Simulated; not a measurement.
## LaHg (Pm-3m): following an unstable mode

Aim: this structure of LaHg (Pm-3m) is to be tested for unstable modes, and one is followed downhill.

Method: DFT PBEsol, scalar-relativistic, plane waves, PAW; PAW set soft_1.

### 1. The structure

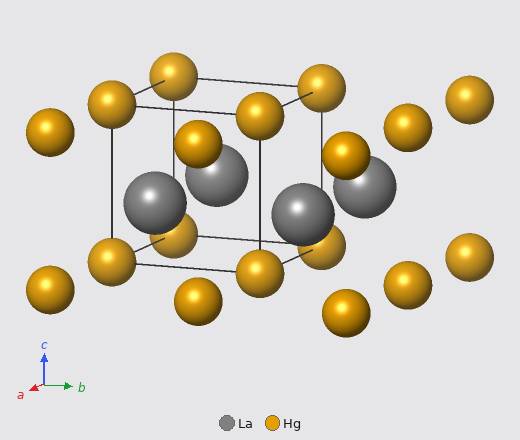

Start, viewed slightly off an axis; lanthanum grey, mercury orange. 2×2×1 cells are drawn. Some periodic images of atoms are drawn too.

### 2. Response at finite wavevector

The cell comes from relaxations at this level that are not shown. Stability and thermal properties need the whole zone. Linear response on a 4×4×4 q mesh gives force constants as far as a supercell of that size would.

File input.yaml:

```yaml
crystal:
  lattice:
    - [3.836386976, 0.0, 0.0]
    - [0.0, 3.836386976, 0.0]
    - [0.0, 0.0, 3.836386976]
  atoms:
    - { symbol: La, position: [0.5, 0.5, 0.5] }
    - { symbol: Hg, position: [0.0, 0.0, 0.0] }
kpoints:
  mp_grid: { grid: [12, 12, 12] }
hamiltonian:
  xc: pbesol
  pseudopotentials: { kind: paw, paw: { folder: soft_1 }, xc_functional: pbe }
scf:
  occupations: { method: methfessel_paxton, width: 0.2 }
output:
  eigenvalues: true
phonons:
  method: dfpt
  qmesh: [4, 4, 4]
  temperatures: { t_max: 1000, t_step: 50 }
  qpath:
    path:
      - [[0.0, 0.0, 0.0], [0.0, 0.5, 0.0], [0.5, 0.5, 0.0], [0.0, 0.0, 0.0], [0.5, 0.5, 0.5], [0.0, 0.5, 0.0]]
      - [[0.5, 0.5, 0.5], [0.5, 0.5, 0.0]]
    npoints: 10
```

On the command line:

```sh
$ dft run input.yaml --threads 4 --pin off --max-ram 10240MiB --backend cpu --events-out ev --progress --plain --runs-dir out
```

Numbers of over 12 decimals in the logs are rounded to 6 here.

Log:

```text
Engine: dft, x86_64-unknown-linux-gnu
Pseudopotentials: kind: paw
Pseudopotential: La, paw, valence charge 11, recommended cutoff 420 eV (normal), soft_1/La.paw
Pseudopotential: Hg, paw, valence charge 20, recommended cutoff 420 eV (normal), soft_1/Hg.paw
Functional definition: PBEsol
  exchange = pbesol_x
  correlation = pbesol_c
Crystal: 2 atoms, lattice volume = 56.463 Å³
Basis set: ecut = 420 eV, 1141 PW (Γ), exchange–correlation on 54×54×54 points (8 copies of the dense FFT grid, shifted against one another)
Bands: 20, of which v1, the nominal top of the filled ones, is band 16 counted from 1 (15 counted from 0)
Symmetry: 48 space group operations
k-points: 84 of 1728
Non-local potential: La, projectors of the file, l = 0: 3, l = 1: 2, l = 2: 2, l = 3: 3
Non-local potential: Hg, projectors of the file, l = 0: 3, l = 1: 2, l = 2: 2, l = 3: 1
PAW form: soft (Blöchl's): semilocal exchange-correlation on the pseudo side does not see the compensation charge
PAW frozen core: La, regenerated for the run's functional, and the local potential with it (the file was generated under x = pbe(κ = 0.804, μ = 0.219515), c = pbe(β = 0.066725))
PAW frozen core: Hg, regenerated for the run's functional, and the local potential with it (the file was generated under x = pbe(κ = 0.804, μ = 0.219515), c = pbe(β = 0.066725))
PAW one-centre angular grid: La, 590 points (default); XC on 64 Gauss nodes
PAW one-centre angular grid: Hg, 590 points (default); XC on 64 Gauss nodes
Initial density: superposition of atomic densities (chi_scale 0.1, normalization cell, long waves kept (reshape's long-wave potential 0.00 eV rms))
Initial wavefunctions: pseudopotential atomic-orbital guess
Functional: x = pbesol(κ = 0.804, μ = 0.123457), c = pbesol(β = 0.046)
SCF iter   1: F=—  HF=-19835.868293 eV  |F-HF|=—  |Δ(HF+E_count)|=         —  Δρ=1.19e-1  dr2=1.61e1  ethr=3.10e-3  ⟨swp⟩=6.0  Hψ=23181  notcnv=0  defer=29
automatic band count: the SCF goes on with 24 bands, as 20 were too few: the levels above may hold too much charge
automatic band count: the SCF goes on with 32 bands, as 24 were too few: they end inside the smearing window of the response
preconditioner: auto → Kerker (q_TF=auto, 2.469 Å⁻¹)  [metal: Δε(μ)=0.004 eV  Ē_g=11.211 eV  σ=0.200 eV  W_gap=0.01  n_scr=18 (ndim 8)  ℏωp=22.6 eV  f_vac=0.000  D(μ)=3.97/eV (n_scr^D=32)]
SCF iter   2: F=—  HF=-19833.920518 eV  |F-HF|=—  |Δ(HF+E_count)|=    1.95e0  S|Δr|=    0.00e0  Δρ=6.65e-2  dr2=5.85e0  ethr=3.10e-3  ⟨swp⟩=2.0  Hψ=5035  notcnv=0  defer=320
SCF iter   3: F=—  HF=-19832.833740 eV  |F-HF|=—  |Δ(HF+E_count)|=    1.09e0  S|Δr|=    0.00e0  Δρ=3.38e-2  dr2=1.21e0  ethr=3.10e-3  ⟨swp⟩=2.3  Hψ=4972  notcnv=0  defer=324
SCF iter   4: F=—  HF=-19832.577719 eV  |F-HF|=—  |Δ(HF+E_count)|=   2.56e-1  S|Δr|=    0.00e0  Δρ=1.38e-2  dr2=1.18e-1  ethr=3.10e-3  ⟨swp⟩=2.3  Hψ=4179  notcnv=0  defer=329
SCF iter   5: F=—  HF=-19832.537606 eV  |F-HF|=—  |Δ(HF+E_count)|=   4.01e-2  S|Δr|=    0.00e0  Δρ=3.32e-3  dr2=7.82e-3  ethr=3.79e-4  ⟨swp⟩=2.0  Hψ=4271  notcnv=0  defer=386
SCF iter   6: F=—  HF=-19832.534658 eV  |F-HF|=—  |Δ(HF+E_count)|=   2.95e-3  S|Δr|=    0.00e0  Δρ=5.70e-4  dr2=2.37e-4  ethr=2.52e-5  ⟨swp⟩=2.0  Hψ=4008  notcnv=0  defer=386
SCF iter   7: F=—  HF=-19832.534615 eV  |F-HF|=—  |Δ(HF+E_count)|=   4.24e-5  S|Δr|=    0.00e0  Δρ=1.04e-4  dr2=7.28e-6  ethr=7.66e-7  ⟨swp⟩=2.0  Hψ=3068  notcnv=0  defer=386
SCF iter   8: F=—  HF=-19832.534599 eV  |F-HF|=—  |Δ(HF+E_count)|=   1.58e-5  S|Δr|=    0.00e0  Δρ=2.08e-5  dr2=2.69e-7  ethr=2.35e-8  ⟨swp⟩=2.0  Hψ=3351  notcnv=0  defer=386
SCF iter   9: F=—  HF=-19832.534601 eV  |F-HF|=—  |Δ(HF+E_count)|=   2.14e-6  S|Δr|=    0.00e0  Δρ=3.03e-6  dr2=4.10e-9  ethr=8.68e-10  ⟨swp⟩=2.0  Hψ=3344  notcnv=0  defer=387
SCF iter  10: F=—  HF=-19832.534601 eV  |F-HF|=—  |Δ(HF+E_count)|=  2.91e-10  S|Δr|=    0.00e0  Δρ=5.09e-7  dr2=1.29e-10  ethr=1.32e-11  ⟨swp⟩=2.0  Hψ=3409  notcnv=0  defer=387
SCF iter  11: F=—  HF=-19832.534601 eV  |F-HF|=—  |Δ(HF+E_count)|=  1.09e-11  S|Δr|=    0.00e0  Δρ=1.48e-7  dr2=1.35e-11  ethr=1.00e-12  ⟨swp⟩=13.1  Hψ=13807  notcnv=0
SCF iter  12: F=-19832.534601 eV  HF=-19832.534601 eV  |F-HF|=7.28e-12  |Δ(HF+E_count)|=  1.82e-11  S|Δr|=    0.00e0  Δρ=2.70e-8  dr2=3.55e-13  ethr=1.00e-12  ⟨swp⟩=5.0  Hψ=8019  notcnv=0
SCF 1 converged in 12 iterations: F = -19832.534601 eV  dr2 = 3.55e-13
  greatest PAW one-centre occupation: 1.000 electrons in one spin orbital (limit 2), on the Hg atom at site 1 (counted from 0), in its partial waves of l = 0
phonons: the bands overlap, so this run is a metal and interpolates without the dipole-dipole term. If the crystal is really an insulator or semiconductor, its LO-TO splitting is missing
NSCF: frozen V_eff on 84 k-points
NSCF: frozen V_eff on 196 k-points
DFPT response loops at q = (0, 0, 0) (fractional): preconditioner auto → Kerker (q_TF=auto, 2.469 Å⁻¹) (partly filled bands, converged f_vac=0.000); β = 1.00, the filter's whole step (`scf.mixing.beta` (0.50) is not read by the response loops under this deck's `scf.mixing.preconditioner`; to damp them name `kerker` or `kerker_dos`, under which they read `scf.mixing.beta`, and type it under 1.00, their step now; both keys bind the ground state too); Broyden in place of MSR1
NSCF: frozen V_eff on 1176 k-points
DFPT response loops at q = (0, 0, 0.25) (fractional): mixed as the last ones told, above
NSCF: frozen V_eff on 686 k-points
DFPT response loops at q = (0, 0, -0.5) (fractional): mixed as the last ones told, above
NSCF: frozen V_eff on 2016 k-points
DFPT response loops at q = (0, 0.25, 0.25) (fractional): mixed as the last ones told, above
NSCF: frozen V_eff on 1176 k-points
DFPT response loops at q = (0, 0.25, -0.5) (fractional): mixed as the last ones told, above
NSCF: frozen V_eff on 686 k-points
DFPT response loops at q = (0, -0.5, -0.5) (fractional): mixed as the last ones told, above
NSCF: frozen V_eff on 1872 k-points
DFPT response loops at q = (0.25, 0.25, 0.25) (fractional): mixed as the last ones told, above
NSCF: frozen V_eff on 2016 k-points
DFPT response loops at q = (0.25, 0.25, -0.5) (fractional): mixed as the last ones told, above
NSCF: frozen V_eff on 1176 k-points
DFPT response loops at q = (0.25, -0.5, -0.5) (fractional): mixed as the last ones told, above
NSCF: frozen V_eff on 392 k-points
DFPT response loops at q = (-0.5, -0.5, -0.5) (fractional): mixed as the last ones told, above
SCF converged after 12 iterations
Stability not checked: this state was not tested for a lower state beside it, because cold or Methfessel-Paxton smearing, or corrected tetrahedra, fill the levels in a way that the test cannot read (fill_not_monotonic; see scf.lower_state_search)
Free energy (F): -19832.534601 eV
Harris-Foulkes:  -19832.534601 eV  (|F-HF|=7.28e-12)
Internal energy: -19832.528291 eV  (E = F + TS)
E sigma→0 (E₀):  -19832.533024 eV
Entropy (-TS):   -0.006310 eV (-3.155 meV/atom)
Fermi energy:    13.762991 eV
--- Per-component energies (eV) ---
  E_band       = -438.882371
  E_kinetic    = 761.579628
  E_local      = -3230.105143  (includes V_loc(G=0)·N_el)
  E_nonlocal   = 173.618170
  E_hartree    = 1390.991364
  E_xc         = -351.809661
  E_vxc        = -395.095292  (∫ρ·V_xc dr)
  E_paw        = -15140.869894  (= ΣΔE_a)
  E_vpaw       = -530.862915  (= ΣTr[D̂ρ^β])
  E_aug_tail   = 0.000432  (compensation charges beyond the density's cutoff)
  E_ewald      = -3436.430934
  E_core_change = 0.497746  (= ΣΔE_core)
  E_smearing   = -0.006310  (= −TS)
  E_closure    = 0.000000  (closes the sum)
  Σ components = -19832.534601   (vs F -19832.534601, Δ=0.00e0)
--- Band table (eV; the first three rows and the last of 84) ---
  k-point 0: bands = [... 12 lower, 6.5821, 6.6536, 13.7042, 13.7042, 15.2186, 15.2186, 15.2186, 15.3256, ... 12 higher]
  k-point 1: bands = [... 12 lower, 6.5847, 6.7654, 13.6945, 13.7403, 15.1538, 15.2092, 15.2092, 15.3208, ... 12 higher]
  k-point 2: bands = [... 12 lower, 6.5917, 7.0866, 13.6676, 13.7099, 15.0056, 15.1707, 15.1707, 15.3077, ... 12 higher]
  k-point 83: bands = [... 12 lower, 6.9392, 10.9572, 11.5490, 11.5490, 11.5490, 15.3600, 15.3600, 15.3600, ... 12 higher]
--- Phonons (Γ-DFPT): 2 representative perturbations + reference (Σ response iterations 6) ---
  ASR residual: 4.692e-5 → 0.000e0 eV/Å²; symmetrization residual: 2.475e-5 eV/Å²
  ASR residual per site (eV/Å²): 2.90e-5 4.69e-5
  Γ frequencies (cm⁻¹): 0.00 0.00 0.00 80.63 80.63 80.63
--- Phonons (arbitrary-q DFPT): 10 irreducible q on the 4×4×4 mesh ---
  q = [0.0000, 0.0000, 0.0000] (star 1, of the zone-centre solve; hermiticity 2.52e-5, symmetrization 3.49e-11): -0.00 0.00 0.00 80.63 80.63 80.63
  q = [0.0000, 0.0000, 0.2500] (star 6, 4 solved perturbations in 1848 linear systems a pass and spin channel, the states on 588 of 1728 k-point pairs; hermiticity 1.75e-5, symmetrization 6.34e-12): 33.17 33.17 47.77 77.53 77.53 85.74
  q = [0.0000, 0.0000, -0.5000] (star 3, 4 solved perturbations in 1078 linear systems a pass and spin channel, the states on 343 of 1728 k-point pairs; hermiticity 1.32e-13, symmetrization 4.57e-12): 53.75 53.75 64.54 71.79 71.79 89.78
  q = [0.0000, 0.2500, 0.2500] (star 12, 4 solved perturbations in 3108 linear systems a pass and spin channel, the states on 1008 of 1728 k-point pairs; hermiticity 1.64e-5, symmetrization 4.25e-13): 14.88 40.91 56.24 71.69 85.67 88.97
  q = [0.0000, 0.2500, -0.5000] (star 12, 6 solved perturbations on 588 of 1728 k-point pairs; hermiticity 1.71e-5, symmetrization 1.69e-13): 29.42 37.25 54.49 63.43 94.24 100.02
  q = [0.0000, -0.5000, -0.5000] (star 3, 4 solved perturbations in 1078 linear systems a pass and spin channel, the states on 343 of 1728 k-point pairs; hermiticity 2.02e-5, symmetrization 9.59e-13): -25.08 -25.08 51.56 57.60 103.54 103.54
  q = [0.2500, 0.2500, 0.2500] (star 8, 2 solved perturbations on 936 of 1728 k-point pairs; hermiticity 1.05e-5, symmetrization 6.71e-12): 38.88 38.88 43.53 88.24 88.24 88.35
  q = [0.2500, 0.2500, -0.5000] (star 12, 4 solved perturbations in 3108 linear systems a pass and spin channel, the states on 1008 of 1728 k-point pairs; hermiticity 1.25e-5, symmetrization 1.55e-12): 19.25 40.89 53.61 85.56 90.79 101.98
  q = [0.2500, -0.5000, -0.5000] (star 6, 4 solved perturbations in 1848 linear systems a pass and spin channel, the states on 588 of 1728 k-point pairs; hermiticity 1.47e-5, symmetrization 1.68e-13): 34.71 34.71 56.81 75.41 106.73 106.73
  q = [-0.5000, -0.5000, -0.5000] (star 1, 2 solved perturbations on 196 of 1728 k-point pairs; hermiticity 2.02e-13, symmetrization 1.18e-11): 57.02 57.02 57.02 107.75 107.75 107.75
  sum rule: each row above includes the acoustic sum rule's correction from the zone centre's row sums; it moved no ω² by more than (0.25 cm⁻¹)²
  mesh force constants: q→R imaginary residual 3.57e-18; ASR residual 4.692e-5 → 0.000e0 eV/Å²; symmetrization residual 8.882e-16 eV/Å²
  interpolated dispersion: 62 rows × 6 modes
  density of states and harmonic sums: on the 16×16×16 q-mesh, interpolated from the force constants of a 4×4×4 supercell (no non-analytic term)
  largest difference from the sums on the solved wave vectors: F 2.10e-2 eV, S 2.48e-5 and C_V 4.06e-6 eV/K
  zero-point energy: 0.023368 eV/cell   skipped modes (ω ≤ 0): 26, of them read as no rigid motion or as one in doubt: 23 (9.521e-2 modes/cell left out, lowest -25.08 cm⁻¹)   left out of the sums: 1.60e-2 of the cell's modes: C_V's classical limit lies that fraction below 3 k_B per atom; for a crystal, a wire or a layer, F and S can be off by more, and a phonons.interpolated_qmesh denser along its periods is the remedy for the sampling
```

Elapsed: 5.7 min, on 4 threads of AMD EPYC 9R14 (Zen 4), shared host; peak memory 3.6 GiB; 21 min of CPU time.

Reading the cycles: dr2 is the Hartree energy of the density residual (eV), the measure of convergence; HF is the Harris–Foulkes estimate of the energy, which meets the free energy F at convergence.

This step gave:

```
volume per atom                                         : 28.23 Å³
gap on the k-mesh                                       : 0 eV
sum-rule residual before enforcement                    : 4.69e-5 eV/Å²
lowest frequency on the path                            : -25.08 cm⁻¹
point group                                             : m-3m
highest frequency on the path or at a solved wavevector : 107.8 cm⁻¹
highest optical mode at the zone centre (no LO-TO term) : 80.63 cm⁻¹
lowest optical zone-centre mode                         : 80.63 cm⁻¹
lowest mode on the q mesh (acoustic modes at Γ apart)   : -25.08 cm⁻¹
```

Frequencies (cm⁻¹) solved at each irreducible wavevector; negative means imaginary. Frequencies by wavevector, by row:

| q in reciprocal lattice units | star | mode 1 | mode 2 | mode 3 | mode 4 | mode 5 | mode 6 |
| --- | --- | --- | --- | --- | --- | --- | --- |
| 0 0 0 | 1 | 0 | 0 | 0 | 80.6 | 80.6 | 80.6 |
| 0 0 0.25 | 6 | 33.2 | 33.2 | 47.8 | 77.5 | 77.5 | 85.7 |
| 0 0 -0.5 | 3 | 53.8 | 53.8 | 64.5 | 71.8 | 71.8 | 89.8 |
| 0 0.25 0.25 | 12 | 14.9 | 40.9 | 56.2 | 71.7 | 85.7 | 89 |
| 0 0.25 -0.5 | 12 | 29.4 | 37.2 | 54.5 | 63.4 | 94.2 | 100 |
| 0 -0.5 -0.5 | 3 | -25.1 | -25.1 | 51.6 | 57.6 | 103.5 | 103.5 |
| 0.25 0.25 0.25 | 8 | 38.9 | 38.9 | 43.5 | 88.2 | 88.2 | 88.3 |
| 0.25 0.25 -0.5 | 12 | 19.2 | 40.9 | 53.6 | 85.6 | 90.8 | 102 |
| 0.25 -0.5 -0.5 | 6 | 34.7 | 34.7 | 56.8 | 75.4 | 106.7 | 106.7 |
| -0.5 -0.5 -0.5 | 1 | 57 | 57 | 57 | 107.8 | 107.8 | 107.8 |

Interpolated from a 4×4×4 q mesh. The phonon branches at the labelled points (cm⁻¹):

| point | branch 1 | branch 2 | branch 3 | branch 4 | branch 5 | branch 6 |
| --- | --- | --- | --- | --- | --- | --- |
| Γ | 0 | 0 | 0 | 81 | 81 | 81 |
| X | 54 | 54 | 64 | 72 | 72 | 90 |
| M | -25 | -25 | 52 | 58 | 104 | 104 |
| Γ | 0 | 0 | 0 | 81 | 81 | 81 |
| R | 57 | 57 | 57 | 108 | 108 | 108 |
| X | 54 | 54 | 64 | 72 | 72 | 90 |
| jump to R | 57 | 57 | 57 | 108 | 108 | 108 |
| M | -25 | -25 | 52 | 58 | 104 | 104 |

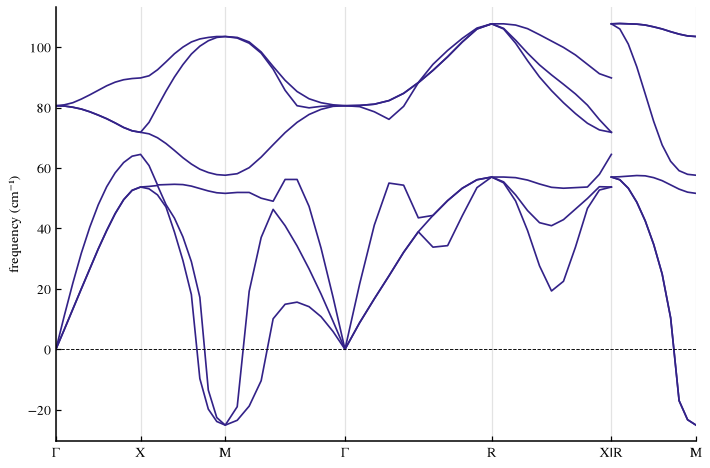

Phonon branches along the path.

Symmetry leaves 10 wavevectors to solve. The lowest mode among them, the acoustic zeros apart, lies at q = (0, -0.5, -0.5) and is imaginary, 25.1i cm⁻¹, so the energy falls along it.

### 3. The mode frozen in, largest atomic shift 0 Å

The mode followed lies at q = (0, -0.5, -0.5) with frequency 25.1i cm⁻¹ and is 2-fold degenerate, the softest among the wavevectors solved. At small amplitude the distorted cell has space group no. 10 by a symmetry search on the positions. The undistorted cell that holds it gives the zero of energy on the same k mesh.

System of this step: LaHg. Symmetry: Pm-3m, No. 221, cubic system. The conventional cell has a = 3.836 Å, b = 3.836 Å, c = 3.836 Å, α = 90.00°, β = 90.00°, γ = 90.00°. La has 8 Hg at 3.32 Å nearest. Hg has 8 La at 3.32 Å nearest. Farther neighbours are not listed.

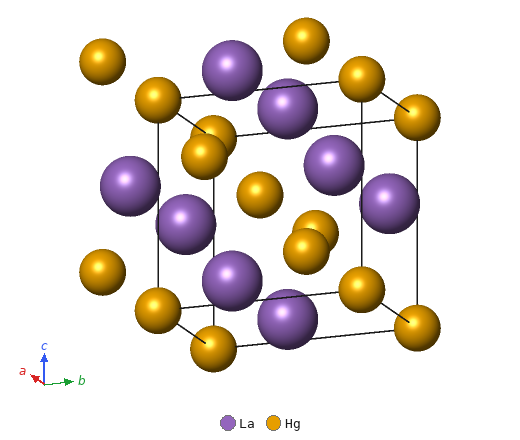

The cell of this step (lanthanum purple, mercury orange). 2×1×1 cells are drawn. Some periodic images of atoms are drawn too.

input.yaml, the sections that differ from step 2:

```yaml
crystal:
  lattice:
    - [-3.836386976, 0.0, 0.0]
    - [0.0, -3.836386976, -3.836386976]
    - [0.0, -3.836386976, 3.836386976]
  atoms:
    - { symbol: La, position: [0.5, 0.0, 0.5] }
    - { symbol: La, position: [0.5, 0.5, 0.0] }
    - { symbol: Hg, position: [0.0, 0.5, 0.5] }
    - { symbol: Hg, position: [0.0, 0.0, 0.0] }
kpoints:
  mp_grid: { grid: [12, 8, 8] }
output:
  forces: true
  stress: true
  eigenvalues: true
# hamiltonian, scf: as in step 2
# phonons: removed
```

Log:

```text
[...]
Crystal: 4 atoms, lattice volume = 112.927 Å³
Basis set: ecut = 420 eV, 2233 PW (Γ), exchange–correlation on 54×80×80 points (8 copies of the dense FFT grid, shifted against one another)
Bands: 38, of which v1, the nominal top of the filled ones, is band 31 counted from 1 (30 counted from 0)
Symmetry: 32 space group operations
[...]
k-points: 105 of 768
[...]
k-point 0: bands = [... 27 lower, 8.9085, 13.7028, 13.7037, 13.9907, 13.9907, 14.3503, 15.2062, 15.2158, ... 10 higher]
  k-point 1: bands = [... 27 lower, 8.9137, 13.5101, 13.7064, 13.7391, 14.0224, 14.6697, 15.1264, 15.1942, ... 10 higher]
  k-point 2: bands = [... 27 lower, 8.8855, 12.9575, 13.6942, 13.8402, 14.0974, 14.7952, 14.8111, 15.1581, ... 10 higher]
  k-point 104: bands = [... 27 lower, 8.9085, 13.9907, 13.9907, 13.9937, 13.9937, 14.3526, 14.3526, 15.2061, ... 10 higher]
[key lines of the parts left out:]
SCF converged after 9 iterations
Free energy (F): -39665.067660 eV
Fermi energy:    13.757263 eV
P = ⅓ Tr σ = 0.0012 GPa (0.012 kbar)
```

It took 5 s on 4 threads; peak memory 0.76 GiB.

Numbers from this step:

```yaml
pressure: 0.001195 GPa
energy_from_the_undistorted_cell: 0 meV/atom
```

The run ends at a pressure of 0.00 GPa.

### 4. The mode frozen in, largest atomic shift 0.22 Å

The atoms are moved along the unstable eigenvector, the largest shift by 0.22 Å, with the cell fixed.

input.yaml, the sections that differ from step 3:

```yaml
crystal:
  lattice:
    - [-3.836386976, 0.0, 0.0]
    - [0.0, -3.836386976, -3.836386976]
    - [0.0, -3.836386976, 3.836386976]
  atoms:
    - { symbol: La, position: [0.5, 0.0244989119, 0.5166529778] }
    - { symbol: La, position: [0.5, 0.4755010881, -0.0166529778] }
    - { symbol: Hg, position: [0.0, 0.5335354367, 0.4772045026] }
    - { symbol: Hg, position: [0.0, -0.0335354367, 0.0227954974] }
# kpoints, hamiltonian, scf, output: as in step 3
```

Log:

```text
[...]
Crystal: 4 atoms, lattice volume = 112.927 Å³
Basis set: ecut = 420 eV, 2233 PW (Γ), exchange–correlation on 54×80×80 points (8 copies of the dense FFT grid, shifted against one another)
Bands: 38, of which v1, the nominal top of the filled ones, is band 31 counted from 1 (30 counted from 0)
Symmetry: 4 space group operations
[...]
k-points: 238 of 768
[...]
k-point 0: bands = [... 27 lower, 9.0010, 13.3455, 13.6216, 14.0098, 14.2582, 14.3043, 15.1915, 15.1962, ... 10 higher]
  k-point 1: bands = [... 27 lower, 9.0067, 13.2306, 13.6407, 13.7711, 14.1763, 14.6447, 15.1101, 15.1798, ... 10 higher]
  k-point 2: bands = [... 27 lower, 8.9725, 12.8618, 13.6613, 13.7619, 14.2300, 14.6536, 14.8668, 15.1349, ... 10 higher]
  k-point 237: bands = [... 27 lower, 8.9898, 13.4526, 13.8991, 13.9404, 14.0037, 14.3815, 14.7686, 15.2037, ... 10 higher]
[key lines of the parts left out:]
SCF converged after 10 iterations
Free energy (F): -39665.079754 eV
Fermi energy:    13.737400 eV
P = ⅓ Tr σ = -0.6216 GPa (-6.216 kbar)
```

Wall time 12 s (4 threads); peak memory 1.1 GiB.

Numbers from this step:

- pressure: -0.6216 GPa
- energy from the undistorted cell: -2.969 meV/atom

The energy, extrapolated to zero smearing, is -2.97 meV/atom against the undistorted cell.

The run ends at a pressure of -0.62 GPa, with forces up to 0.0074 eV/Å.

[end of part 1 of 3]

[Logs are printed without paths, hosts, clocks, repeated set-up lines and the standing remarks that a program may print on its own settings, such as how far it seeks lower states.]

[Hosts, paths, dates, database ids (printed as entryN), source tags and the programs' standing remarks are cut or masked in the printed files.]
